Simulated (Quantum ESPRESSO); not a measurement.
# Neighbours in CuO, shell by shell

Tenorite (CuO) in the monoclinic space group C2/c, a = 4.209 Å, b = 3.835 Å, c = 5.078 Å and β = 90.3°. Cell and atoms were relaxed with LDA in Quantum ESPRESSO.

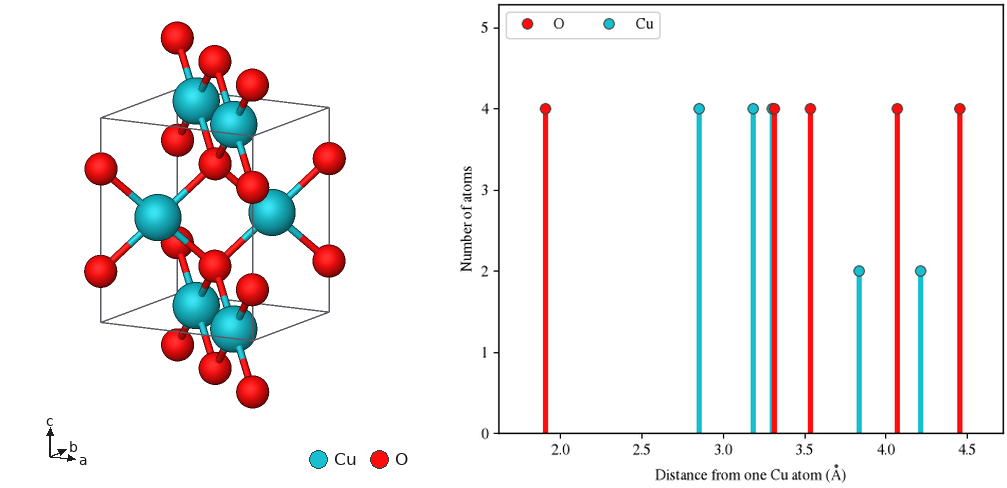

Counting outward from one Cu, the atoms come in shells: 4 O at 1.91 Å, 4 Cu at 2.85 Å, 4 Cu at 3.18 Å and 4 Cu at 3.30 Å. These are the distances at which a pair distribution function of the crystal peaks. The nearest other Cu atoms lie 2.85 Å away, 1.49 times as far as the first shell.

| distance (Å) | element | atoms |
| --- | --- | --- |
| 1.907 | O | 4 |
| 2.847 | Cu | 4 |
| 3.182 | Cu | 4 |
| 3.298 | Cu | 4 |
| 3.316 | O | 4 |
| 3.535 | O | 4 |
| 3.835 | Cu | 2 |
| 4.066 | O | 4 |
| 4.209 | Cu | 2 |
| 4.456 | O | 4 |

Run time: 6.3 min on 8 MPI ranks of Arm Neoverse V2, shared host (Quantum ESPRESSO's pw.x, cell relaxation, LDA, CuO, 4 atoms, k-mesh 10×10×6, cutoff 612.3 eV).

[This study's Quantum ESPRESSO runs used version 7.5.]
